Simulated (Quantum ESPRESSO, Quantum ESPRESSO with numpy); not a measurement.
## BN: gap against imposed strain, fitted and tested on a withheld row

System: BN, 1 B and 1 N in the cell. From the study “BN under biaxial strain, [001] free”.

Method: DFT PBEsol, scalar-relativistic, plane waves, GBRV ultrasoft pseudopotentials (Quantum ESPRESSO 7.5). Settings shared by all rows: cutoff 45 Ry, 8×8×8 k-mesh. Under compression the gap changes by -121 meV for each per cent of compression (line through 5 points, worst residual 1 meV). Under tension the gap changes by -265 meV for each per cent of tension (line through 5 points, worst residual 4 meV). The strain splits the valence top: the next level lies 74 meV below it at -0.5 % and 71 meV below it at +0.5 %. Without spin–orbit coupling, spacings that are not well above its splitting, and the hole masses, are not those of the real crystal. Semilocal functionals usually give gaps that are too small, and light masses that are too light along with them.

In-plane strain imposed, axis [001] free.

Computed values, one withheld:

```
imposed strain  gap (eV)
         -0.02    4.0487
        -0.015    4.1108
         -0.01    4.1718
        -0.005    4.2321
             0    4.2910
         0.005    4.1526
          0.01         ?
         0.015    3.8872
          0.02    3.7609
```

What gap should the row at imposed strain = 0.01 hold? Fit a suitable law to the other rows.

**Law.** Strain of this kind splits degenerate edges, and another branch bounds the gap on each side of zero, so two straight lines meet in a kink at x = 0, where x is the imposed strain. In symbols, E_g = c0 + c1 min(x, 0) + c2 max(x, 0), with gap in eV.

**Fit.** Least squares on 8 rows gives c0 = 4.28974, c1 = 11.9633 and c2 = -26.6163.

```
imposed strain  computed      fit  computed − fit
         -0.02    4.0487  4.05047        -0.00177
        -0.015    4.1108  4.11029         0.00051
         -0.01    4.1718  4.17011         0.00169
        -0.005    4.2321  4.22992         0.00218
             0    4.2910  4.28974         0.00126
         0.005    4.1526  4.15666        -0.00406
         0.015    3.8872  3.89050        -0.00330
          0.02    3.7609  3.75741         0.00349
```

The gap moves by -120 meV for each per cent of compression and by -266 meV for each per cent of tension.

**Prediction.** At imposed strain = 0.01 the law predicts 4.02358 eV. The computed value is 4.0175 eV, 0.00608 below the prediction (0.2 % of it). The row lies between fitted rows, so this is an interpolation. The miss is 2.4 times the rms residual of the fit, 0.00255.

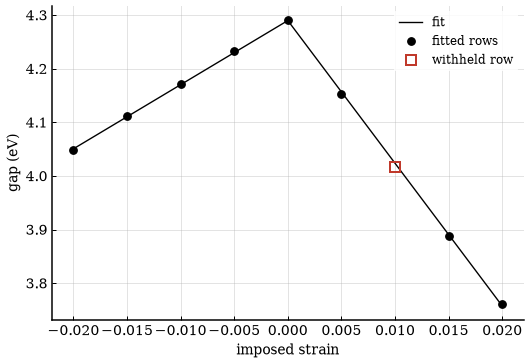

The rows, the fitted law and the withheld row.

Wall times in the study that this comes from, which may hold more runs than are used here (Quantum ESPRESSO's pw.x, PBEsol, BN, 2 atoms, cutoff 45 Ry), all on 3 MPI ranks of Intel Xeon at 2.80GHz (Skylake/Cascade Lake), shared host:

| run | k-mesh | dense mesh | runs | wall time |
| --- | --- | --- | --- | --- |
| SCF | 8×8×8 | – | 20 | 3.2 to 4.4 s each |
| cell relaxation | 8×8×8 | – | 1 | 8.5 s |
| states at fixed density | 16×16×16 | 16×16×16 | 1 | 11 s |
| bands at fixed density | – | – | 36 | 2.5 to 10 s each |
| states at fixed density | 12×12×12 | 12×12×12 | 8 | 5.2 to 6.8 s each |

Each time is that of one step. Some steps read the files of earlier runs, which need not all be listed here.

[Launcher and loader lines and one remark on files are left out of these logs.]

[Logs are printed without paths, hosts, clocks, repeated set-up lines and the standing remarks that a program may print on its own settings, such as how far it seeks lower states.]

[Hosts, paths, dates, database ids (printed as entryN), source tags and the programs' standing remarks are cut or masked in the printed files.]
